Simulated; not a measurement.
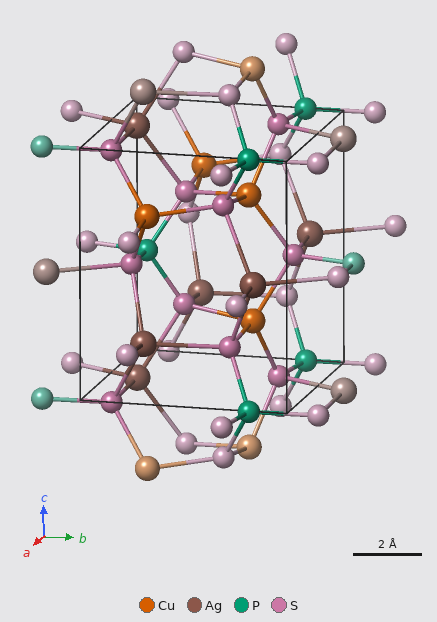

**Figure 1.** The structure as given in the input (ball-and-stick view of the cell of the calculation, seen slightly off an axis; neighbours outside the cell are drawn fainter).

Run report: Cu3Ag3P2S8, field-gradient calculation

System: Cu3Ag3P2S8 (P1, 16 atoms in the cell).
Method: DFT, PBE, plane waves, PAW, no spin polarisation.

The structure derives from a Materials Project entry. Figures and captions count atoms from 1; the log counts them from 0 in places.

The program's output
```
Ag: output.efg is read without spin–orbit coupling, which moves field gradients at and beside such atoms by some per cent and up to a factor of two; PAW files take it under magnetization.noncollinear and magnetization.spin_orbit
Engine: dft, x86_64-unknown-linux-gnu
Pseudopotentials: kind: paw
Pseudopotential: Cu, paw, valence charge 19, recommended cutoff 420 eV (normal), Cu.paw
Pseudopotential: Ag, paw, valence charge 19, recommended cutoff 420 eV (normal), Ag.paw
Pseudopotential: P, paw, valence charge 5, recommended cutoff 420 eV (normal), P.paw
Pseudopotential: S, paw, valence charge 6, recommended cutoff 420 eV (normal), S.paw
Functional definition: PBE
  parameter kappa = 0.804
  parameter beta = 0.06672455060314922
  exchange = pbe_x(kappa = kappa, mu = beta*pi^2/3)
  correlation = pbe_c(beta = beta)
Crystal: 16 atoms, lattice volume = 306.121 Å³
Basis set: ecut = 420 eV, 6003 PW (Γ), exchange–correlation on 90×90×108 points (8 copies of the dense FFT grid, shifted against one another)
Bands: 104, of which v1, the nominal top of the filled ones, is band 86 counted from 1 (85 counted from 0)
Symmetry: 1 space group operations
k-points: 51 of 100 (time reversal used)
Non-local potential: Cu, projectors of the file, l = 0: 3, l = 1: 2, l = 2: 3, l = 3: 1
Non-local potential: Ag, projectors of the file, l = 0: 3, l = 1: 2, l = 2: 2, l = 3: 1
Non-local potential: P, projectors of the file, l = 0: 2, l = 1: 2, l = 2: 2
Non-local potential: S, projectors of the file, l = 0: 2, l = 1: 2, l = 2: 2
PAW form: soft (Blöchl's): semilocal exchange-correlation on the pseudo side does not see the compensation charge
PAW one-centre angular grid: Cu, 590 points (default); XC on 64 Gauss nodes
PAW one-centre angular grid: Ag, 590 points (default); XC on 64 Gauss nodes
PAW one-centre angular grid: P, 110 points (default); XC on 64 Gauss nodes
PAW one-centre angular grid: S, 110 points (default); XC on 64 Gauss nodes
Initial density: superposition of atomic densities (neutral atoms: chi_scale 0, normalization atom), corrected by the library's trained network
Initial wavefunctions: pseudopotential atomic-orbital guess
Functional: x = pbe(κ = 0.804, μ = 0.2195149727645171), c = pbe(β = 0.06672455060314922)
SCF iter   1: F=—  HF=-51378.608076 eV  |F-HF|=—  |Δ(HF+E_count)|=         —  Δρ=2.20e-3  dr2=1.68e-2  ethr=1.77e-3  ⟨swp⟩=6.6  Hψ=22198  notcnv=0  defer=137
preconditioner: auto → Resta (q_TF=auto, 2.478 Å⁻¹)  ε∞=8.1  [insulator: Δε(μ)=1.163 eV  Ē_g=8.846 eV  σ=0.050 eV  W_gap=1.00  n_scr=82 (ndim 8)  ℏωp=23.6 eV  f_vac=0.036  D(μ)=0.00/eV (n_scr^D=0)  ε∞_Penn≈8.1]
SCF iter   2: F=—  HF=-51378.600990 eV  |F-HF|=—  |Δ(HF+E_count)|=   7.09e-3  Δρ=2.70e-3  dr2=1.40e-2  ethr=9.76e-6  ⟨swp⟩=3.0  Hψ=12374  notcnv=0  defer=229
SCF iter   3: F=—  HF=-51378.598764 eV  |F-HF|=—  |Δ(HF+E_count)|=   2.23e-3  Δρ=6.90e-4  dr2=1.96e-3  ethr=8.16e-6  ⟨swp⟩=2.0  Hψ=9266  notcnv=0  defer=229
SCF iter   4: F=—  HF=-51378.599147 eV  |F-HF|=—  |Δ(HF+E_count)|=   3.83e-4  Δρ=3.63e-4  dr2=2.93e-4  ethr=1.14e-6  ⟨swp⟩=2.0  Hψ=7454  notcnv=0  defer=229
SCF iter   5: F=—  HF=-51378.599216 eV  |F-HF|=—  |Δ(HF+E_count)|=   6.85e-5  Δρ=1.78e-4  dr2=8.97e-5  ethr=1.70e-7  ⟨swp⟩=2.0  Hψ=9189  notcnv=0  defer=229
SCF iter   6: F=—  HF=-51378.599421 eV  |F-HF|=—  |Δ(HF+E_count)|=   2.05e-4  Δρ=2.37e-4  dr2=1.23e-4  ethr=5.21e-8  ⟨swp⟩=2.3  Hψ=9209  notcnv=0  defer=229
SCF iter   7: F=—  HF=-51378.599403 eV  |F-HF|=—  |Δ(HF+E_count)|=   1.80e-5  Δρ=3.70e-5  dr2=5.32e-6  ethr=5.21e-8  ⟨swp⟩=2.0  Hψ=8833  notcnv=0  defer=229
SCF iter   8: F=—  HF=-51378.599404 eV  |F-HF|=—  |Δ(HF+E_count)|=   1.46e-6  Δρ=2.04e-5  dr2=1.37e-6  ethr=3.10e-9  ⟨swp⟩=3.5  Hψ=11189  notcnv=0  defer=229
SCF iter   9: F=—  HF=-51378.599405 eV  |F-HF|=—  |Δ(HF+E_count)|=   6.04e-7  Δρ=1.19e-5  dr2=3.37e-7  ethr=7.94e-10  ⟨swp⟩=2.0  Hψ=7463  notcnv=0  defer=229
SCF iter  10: F=-51378.599405 eV  HF=-51378.599405 eV  |F-HF|=9.55e-8  |Δ(HF+E_count)|=   1.89e-8  Δρ=6.42e-6  dr2=9.10e-8  ethr=5.81e-11  ⟨swp⟩=12.3  Hψ=24533  notcnv=0
SCF 1 converged in 10 iterations: F = -51378.599405 eV  dr2 = 9.10e-8
  greatest PAW one-centre occupation: 1.000 electrons in one spin orbital (limit 2), on the Ag atom at site 3 (counted from 0), in its partial waves of l = 0
```

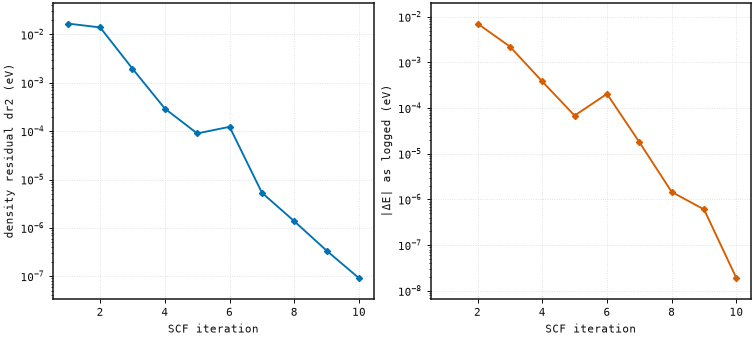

**Figure 2.** Convergence of the self-consistent field: density residual dr2 and size of the energy change against the SCF iteration. The residual falls almost steadily, with no more than small rises.

```
SCF converged after 10 iterations
Free energy (F): -51378.599405 eV
Harris-Foulkes:  -51378.599405 eV  (|F-HF|=9.55e-8)
Internal energy: -51378.599405 eV  (E = F + TS)
E sigma→0 (E₀):  -51378.599405 eV
Fermi energy:    9.109438 eV
--- Per-component energies (eV) ---
  E_band       = -2572.688500
  E_kinetic    = 3491.984657
  E_local      = -28363.189538  (includes V_loc(G=0)·N_el)
  E_nonlocal   = 1730.122301
  E_hartree    = 12562.568991
  E_xc         = -1721.258085
  E_vxc        = -1870.084056  (∫ρ·V_xc dr)
  E_paw        = -22659.467134  (= ΣΔE_a)
  E_vpaw       = -2686.678173  (= ΣTr[D̂ρ^β])
  E_aug_tail   = 0.001766  (compensation charges beyond the density's cutoff)
  E_ewald      = -16419.362364
  E_smearing   = -0.000000  (= −TS)
  E_closure    = 0.000000  (closes the sum)
  Σ components = -51378.599405   (vs F -51378.599405, Δ=0.00e0)
--- Forces (eV/Å), atoms counted from 1 ---
  atom   1  Cu     0.00776229     0.01727745    -0.01771312
  atom   2  Cu    -0.03696818     0.00407157     0.05399102
  atom   3  Cu     0.01107575    -0.02447854     0.00363702
  atom   4  Ag    -0.00841076     0.01538684     0.00577591
  atom   5  Ag     0.00134090     0.02409799    -0.00162881
  atom   6  Ag     0.00137794    -0.00323959     0.00104379
  atom   7  P     -0.06713832    -0.05102677     0.01016569
  atom   8  P      0.05333477    -0.00397326    -0.02337558
  atom   9  S     -0.10499680    -0.24326594    -0.00519135
  atom  10  S     -0.12544592     0.29042994     0.01396731
  atom  11  S      0.32359219    -0.01592162    -0.02711807
  atom  12  S      0.25523601    -0.00542569    -0.00996223
  atom  13  S     -0.08045187    -0.10785100    -0.25654471
  atom  14  S     -0.07519047    -0.14777941     0.28758180
  atom  15  S     -0.06573580     0.11764863     0.25418735
  atom  16  S     -0.08938032     0.13405168    -0.28881733
  max |Σ_I F_I| component: 2.29e-6 eV/Å
--- Stress (GPa, compression-positive) ---
        2.345834      -0.020684      -0.000861
       -0.020684       2.342207      -0.023134
       -0.000861      -0.023134       2.218787
  P = ⅓ Tr σ = 2.3023 GPa (23.023 kbar)
--- PAW observables at the nuclei: V_zz in 10²¹ V/m², potentials from the cell's mean, atoms counted from 1 ---
  atom   1  Cu V_zz =    +1.894552   η = 0.9664   by run symmetry: not_imposed   C_q = -10.0782 MHz
            electrostatic potential = -3755.393631 V   contact ρ = none
  atom   2  Cu V_zz =    +1.910522   η = 0.7496   by run symmetry: not_imposed   C_q = -10.1632 MHz
            electrostatic potential = -3755.372364 V   contact ρ = none
  atom   3  Cu V_zz =    +2.296703   η = 0.8865   by run symmetry: not_imposed   C_q = -12.2175 MHz
            electrostatic potential = -3755.344315 V   contact ρ = none
  atom   4  Ag V_zz =    +3.920529   η = 0.5566   by run symmetry: not_imposed
            electrostatic potential = -7474.662538 V   contact ρ = none
  atom   5  Ag V_zz =    +3.879977   η = 0.1401   by run symmetry: not_imposed
            electrostatic potential = -7474.666435 V   contact ρ = none
  atom   6  Ag V_zz =    +3.295252   η = 0.4267   by run symmetry: not_imposed
            electrostatic potential = -7474.676077 V   contact ρ = none
  atom   7  P  V_zz =    +0.438159   η = 0.6687   by run symmetry: not_imposed
            electrostatic potential = -1491.753028 V   contact ρ = none
  atom   8  P  V_zz =    +0.656082   η = 0.4522   by run symmetry: not_imposed
            electrostatic potential = -1491.764443 V   contact ρ = none
  atom   9  S  V_zz =   +16.797554   η = 0.0716   by run symmetry: not_imposed   C_q = -28.1877 MHz
            electrostatic potential = -1633.500160 V   contact ρ = none
  atom  10  S  V_zz =   +16.325864   η = 0.1151   by run symmetry: not_imposed   C_q = -27.3962 MHz
            electrostatic potential = -1633.707600 V   contact ρ = none
  atom  11  S  V_zz =   +17.958578   η = 0.1494   by run symmetry: not_imposed   C_q = -30.1360 MHz
            electrostatic potential = -1633.824683 V   contact ρ = none
  atom  12  S  V_zz =   +17.711586   η = 0.1608   by run symmetry: not_imposed   C_q = -29.7215 MHz
            electrostatic potential = -1633.527935 V   contact ρ = none
  atom  13  S  V_zz =   +16.305590   η = 0.1281   by run symmetry: not_imposed   C_q = -27.3622 MHz
            electrostatic potential = -1633.514436 V   contact ρ = none
  atom  14  S  V_zz =   +16.446627   η = 0.1635   by run symmetry: not_imposed   C_q = -27.5988 MHz
            electrostatic potential = -1633.698633 V   contact ρ = none
  atom  15  S  V_zz =   +16.364513   η = 0.1037   by run symmetry: not_imposed   C_q = -27.4610 MHz
            electrostatic potential = -1633.498433 V   contact ρ = none
  atom  16  S  V_zz =   +16.540720   η = 0.1964   by run symmetry: not_imposed   C_q = -27.7567 MHz
            electrostatic potential = -1633.655795 V   contact ρ = none
--- Band table (eV; the first three rows and the last of 51) ---
  k-point 0: bands = ["-103.2240", "-103.1598", "-103.1284", "-82.5147", "-82.4743", "-82.4578", "-60.6691", "-60.6408", "-60.6100", "-60.5729", "-60.5524", "-60.5519", "-60.5362", "-60.5133", "-60.4730", "-46.0504", "-46.0263", "-46.0139", "-45.9980", "-45.9941", "-45.9817", "-45.9635", "-45.9581", "-45.9439", "-7.7384", "-7.5001", "-5.1645", "-5.0940", "-4.9956", "-4.9202", "-4.8567", "-4.8211", "-1.5571", "-0.7826", "1.5228", "1.9379", "2.0381", "2.2145", "2.3315", "2.3576", "3.5306", "3.6659", "3.7070", "3.9749", "3.9843", "4.0823", "4.1272", "4.2079", "4.2206", "4.2705", "4.3023", "4.3665", "4.4727", "4.4896", "4.6184", "4.7586", "5.0251", "5.1596", "5.2752", "5.3237", "5.3901", "5.4568", "5.7169", "5.8201", "5.9804", "6.0473", "6.2352", "6.3043", "6.4210", "6.4927", "6.5429", "6.6160", "6.7250", "6.7539", "6.7999", "6.8387", "6.9148", "7.0505", "7.2953", "7.4395", "7.6673", "8.0783", "8.2812", "8.3270", "8.3897", "8.4449", "9.6803", "10.4565", "10.7122", "10.8303", "11.2833", "11.3476", "11.5833", "12.1174", "12.2248", "12.4271", "12.6526", "13.1561", "13.6522", "13.7757", "14.2001", "14.5876", "14.7119", "14.8774"]
  k-point 1: bands = ["-103.2240", "-103.1598", "-103.1284", "-82.5147", "-82.4743", "-82.4578", "-60.6692", "-60.6408", "-60.6100", "-60.5729", "-60.5524", "-60.5519", "-60.5362", "-60.5133", "-60.4730", "-46.0504", "-46.0263", "-46.0139", "-45.9980", "-45.9941", "-45.9817", "-45.9635", "-45.9581", "-45.9439", "-7.7046", "-7.5329", "-5.1547", "-5.0737", "-4.9780", "-4.9367", "-4.9018", "-4.8339", "-1.4346", "-0.8872", "1.5761", "1.8886", "2.0267", "2.2016", "2.3270", "2.3706", "3.6274", "3.6998", "3.8069", "3.8752", "3.9874", "4.0624", "4.1445", "4.2017", "4.2355", "4.2741", "4.3375", "4.4327", "4.5029", "4.5964", "4.6241", "4.7234", "5.0282", "5.1657", "5.2583", "5.3013", "5.3670", "5.4490", "5.6783", "5.7933", "5.8910", "6.0114", "6.0927", "6.2132", "6.3588", "6.4726", "6.5436", "6.6221", "6.6835", "6.7680", "6.8487", "6.9557", "6.9749", "7.1204", "7.2603", "7.5371", "7.6005", "7.9732", "7.9908", "8.0752", "8.2187", "8.2855", "10.1939", "10.7077", "10.9872", "11.0953", "11.3898", "11.4906", "11.5704", "11.8775", "12.1372", "12.5278", "12.7306", "13.3812", "13.6973", "13.8879", "14.2525", "14.3928", "14.6421", "14.8378"]
  k-point 2: bands = ["-103.2240", "-103.1598", "-103.1284", "-82.5147", "-82.4743", "-82.4578", "-60.6692", "-60.6408", "-60.6100", "-60.5729", "-60.5524", "-60.5519", "-60.5362", "-60.5133", "-60.4730", "-46.0504", "-46.0263", "-46.0139", "-45.9980", "-45.9941", "-45.9817", "-45.9635", "-45.9581", "-45.9439", "-7.6402", "-7.5964", "-5.1038", "-5.0700", "-5.0145", "-4.9674", "-4.8875", "-4.8616", "-1.1826", "-1.1220", "1.6774", "1.7577", "2.0984", "2.1286", "2.3428", "2.3846", "3.6250", "3.8095", "3.8827", "3.9367", "3.9688", "4.0486", "4.0774", "4.2252", "4.2696", "4.2799", "4.3696", "4.4433", "4.5155", "4.5988", "4.7213", "4.7829", "5.0282", "5.1509", "5.2499", "5.2636", "5.3550", "5.4306", "5.6117", "5.6360", "5.7976", "5.8627", "6.1146", "6.1626", "6.3066", "6.3971", "6.5494", "6.5998", "6.6756", "6.8208", "6.9188", "6.9801", "7.2112", "7.2849", "7.3696", "7.4720", "7.5137", "7.6732", "7.8678", "7.9432", "8.0560", "8.0962", "10.6245", "10.6546", "11.2979", "11.4131", "11.4534", "11.5668", "11.6027", "11.7051", "12.1866", "12.5811", "13.3509", "13.4615", "13.7513", "13.9783", "14.0479", "14.5982", "14.6154", "14.7706"]
  k-point 50: bands = ["-103.2240", "-103.1598", "-103.1284", "-82.5147", "-82.4743", "-82.4578", "-60.6692", "-60.6408", "-60.6100", "-60.5729", "-60.5524", "-60.5519", "-60.5362", "-60.5133", "-60.4730", "-46.0504", "-46.0263", "-46.0139", "-45.9980", "-45.9941", "-45.9818", "-45.9635", "-45.9581", "-45.9439", "-7.5818", "-7.5337", "-5.2343", "-5.1480", "-5.0534", "-4.9599", "-4.9427", "-4.8886", "-1.0641", "-0.9299", "1.8482", "1.9661", "2.0433", "2.1598", "2.2309", "2.3651", "3.3533", "3.4914", "3.6391", "3.7012", "3.8472", "3.9280", "4.1272", "4.2055", "4.2688", "4.3378", "4.3785", "4.4643", "4.5269", "4.6369", "4.6683", "4.7735", "4.9664", "5.0803", "5.2299", "5.2906", "5.3439", "5.4334", "5.7949", "5.9453", "6.0350", "6.2123", "6.2810", "6.3745", "6.4437", "6.5862", "6.6369", "6.6727", "6.7240", "6.8419", "6.9551", "7.0120", "7.1156", "7.2531", "7.3114", "7.4658", "7.5753", "7.6609", "7.7591", "7.8978", "8.0623", "8.1424", "10.3473", "10.5686", "10.9742", "11.2955", "11.4309", "11.5163", "11.7386", "12.0437", "12.5685", "12.8708", "13.1418", "13.2787", "13.3832", "13.7261", "13.9588", "14.1399", "14.4352", "14.5055"]
--- Löwdin populations: 16 sites ---
  site symbol       q [e]
     0     Cu     18.3930
     1     Cu     18.3892
     2     Cu     18.3827
     3     Ag     18.4268
     4     Ag     18.4323
     5     Ag     18.4363
     6      P      4.1414
     7      P      4.1454
     8      S      6.4514
     9      S      6.4454
    10      S      6.4796
    11      S      6.4705
    12      S      6.4448
    13      S      6.4528
    14      S      6.4435
    15      S      6.4518
  spilling = 0.009378 (of n_electrons = 172.000000)
```

File populations.tsv
```
# site	symbol	l	j	q
# orbitals = lowdin
# n_electrons = 172.000000
# spilling = 0.009378
0	Cu	0_3S	-	1.997653
0	Cu	0_4S	-	0.598663
0	Cu	1_3P	-	5.998902
0	Cu	2_3D	-	9.797763
1	Cu	0_3S	-	1.997586
1	Cu	0_4S	-	0.599578
1	Cu	1_3P	-	5.998838
1	Cu	2_3D	-	9.793172
2	Cu	0_3S	-	1.997349
2	Cu	0_4S	-	0.601741
2	Cu	1_3P	-	5.998753
2	Cu	2_3D	-	9.784906
3	Ag	0_4S	-	1.994932
3	Ag	0_5S	-	0.567684
3	Ag	1_4P	-	5.998117
3	Ag	2_4D	-	9.866022
4	Ag	0_4S	-	1.995583
4	Ag	0_5S	-	0.555806
4	Ag	1_4P	-	5.998281
4	Ag	2_4D	-	9.882651
5	Ag	0_4S	-	1.995737
5	Ag	0_5S	-	0.554898
5	Ag	1_4P	-	5.998394
5	Ag	2_4D	-	9.887258
6	P	0_3S	-	1.274268
6	P	1_3P	-	2.867162
7	P	0_3S	-	1.273137
7	P	1_3P	-	2.872228
8	S	0_3S	-	1.756133
8	S	1_3P	-	4.695237
9	S	0_3S	-	1.757067
9	S	1_3P	-	4.688379
10	S	0_3S	-	1.750360
10	S	1_3P	-	4.729232
11	S	0_3S	-	1.752820
11	S	1_3P	-	4.717696
12	S	0_3S	-	1.760202
12	S	1_3P	-	4.684631
13	S	0_3S	-	1.765024
13	S	1_3P	-	4.687777
14	S	0_3S	-	1.761576
14	S	1_3P	-	4.681970
15	S	0_3S	-	1.769682
15	S	1_3P	-	4.682133
```

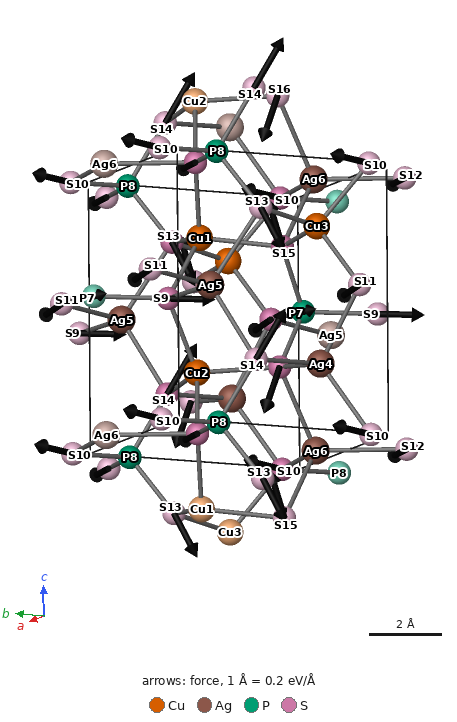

**Figure 3.** Forces on the atoms as black arrows (ball-and-stick view of the cell of the calculation, seen at an oblique angle; neighbours outside the cell are drawn fainter; atoms are numbered from 1 in the order of the input); the smallest are left out. The largest act on S14, S16 (0.33 eV/Å); S11 (0.33 eV/Å); S10 (0.32 eV/Å); S13, S15 (0.29 eV/Å), among others. The geometry is not a stationary point of this energy.

This output came from the following input.

Input file
```yaml
crystal:
  lattice:
    - [6.2605498085, 0.0, 0.0]
    - [0.052781794, 6.3510183934, 0.0]
    - [0.0470321193, 0.0612467806, 7.6990522595]
  atoms:
    - { symbol: Cu, position: [0.50513385, 0.68050449, 0.74971166] }
    - { symbol: Cu, position: [0.50382741, 0.69854642, 0.25137368] }
    - { symbol: Cu, position: [0.01440377, 0.32846411, 0.74987197] }
    - { symbol: Ag, position: [0.02138318, 0.31250955, 0.2447075] }
    - { symbol: Ag, position: [0.01337676, 0.84039994, 0.50424564] }
    - { symbol: Ag, position: [0.4980245, 0.13677418, 0.99549619] }
    - { symbol: P, position: [0.50683127, 0.18750829, 0.50545576] }
    - { symbol: P, position: [0.99333779, 0.81432691, 0.99577727] }
    - { symbol: S, position: [0.41313696, 0.87170189, 0.50340796] }
    - { symbol: S, position: [0.90316148, 0.12503737, 0.9793321] }
    - { symbol: S, position: [0.83243162, 0.20312706, 0.51838844] }
    - { symbol: S, position: [0.32500257, 0.77450103, 0.99938242] }
    - { symbol: S, position: [0.87072228, 0.65742724, 0.7823048] }
    - { symbol: S, position: [0.86679748, 0.68687061, 0.21971971] }
    - { symbol: S, position: [0.37498677, 0.34072102, 0.71971767] }
    - { symbol: S, position: [0.41344231, 0.34157886, 0.28110623] }
  symmetry: { detect: false }
kpoints:
  mp_grid: { grid: [5, 5, 4] }
scf:
  occupations: { method: gaussian, width: 0.05 }
hamiltonian:
  xc: pbe
  pseudopotentials: { kind: paw, frozen_core: stored }
output:
  forces: true
  stress: true
  populations: true
  efg: { quadrupole_moments_barn: { Cu: -0.22, S: -0.0694 } }
```

Command:
```bash
dft run input.yaml --threads 1 --pin off --max-ram 3072MiB --backend cpu --events-out ev --progress --plain --runs-dir out
```

Results in brief

- outcome: converged
- space group (tolerance 0.01 Å): P1 (1)
- electrons treated: 172
- free energy: −51378.5994 eV
- Fermi energy: 9.109 eV
- gap on the k-point mesh: 1.14 eV
- pressure: 2.30 GPa
- field gradient V_zz (10²¹ V/m²): Cu 1.89, Cu 1.91, Cu 2.30, Ag 3.92, Ag 3.88, Ag 3.30, P 0.44, P 0.66 (the first 8 of 16 sites)
- largest force (length of the vector), held atoms and coordinates included: 0.332 eV/Å
- hardware: 1 thread of Intel Xeon (Granite Rapids), 64 GiB of memory available, shared host
- wall time: 3.1 min
- peak memory: 1.3 GiB

Settings chosen away from the usual ones: crystal.symmetry = {"detect": false}, scf.occupations.method = "gaussian", scf.occupations.width = 0.05. The program warns: the field gradients leave out spin–orbit coupling.
